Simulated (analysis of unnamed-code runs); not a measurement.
# Polaron hop: hole on O in Li₅SbO₅

In Li₅SbO₅ (C2/m) one electron was removed, and the hole traps itself on an O atom with the lattice distorted round it. The picture follows the energy (PBEsol+U, 88 atoms) while all atoms move in a straight line from the structure with the hole on one atom to that with it on another, 2.9 Å away, keeping the lowest state found at each point.

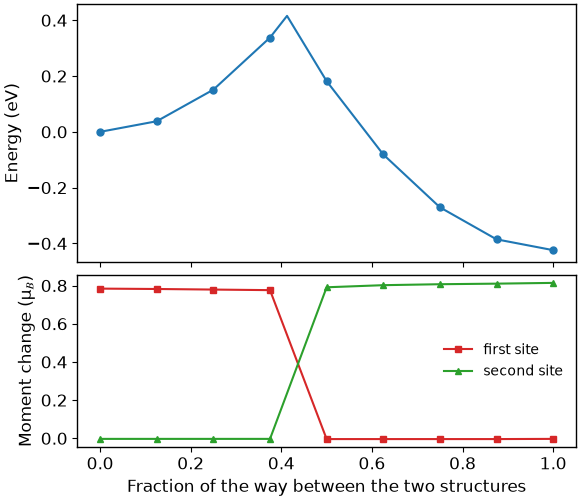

The energy rises to about 0.42 eV, where the state with the hole on the first atom crosses that with it on the second, 0.41 of the way along and the end lies 0.42 eV below the start. At the start the hole sits on the first O atom, whose moment differs from that in the host by 0.78 μB; at the end it sits on the second. The straight line between the structures isn't the lowest path, and only a few of its points were run, so this is a rough figure for the barrier. Both the trapping and the barrier depend on the U that was chosen. Whether Li₅SbO₅ takes this structure at room conditions isn't tested here.

Unless a measurement is named, the values are calculated.

Measured cost of this study's runs, whether or not they are used above (Li5SbO5, 88 atoms, k-mesh 1×1×1, cutoff 420 eV), all on 8 threads of Arm Neoverse V2, shared host:

| run | level | charge | runs | wall time |
| --- | --- | --- | --- | --- |
| relaxation of atoms | PBEsol+U | 0 | 1 | 19 s |
| relaxation of atoms | PBEsol+U, spin-polarised | +1 | 2 | 65 to 74 s each |
| SCF, from a saved state | PBEsol+U, spin-polarised | +1 | 10 | 13 to 14 s each |
| SCF | PBEsol+U, spin-polarised | +1 | 1 | 15 s |

Each time is that of one step. Some steps read the files of earlier runs, which need not all be listed here.
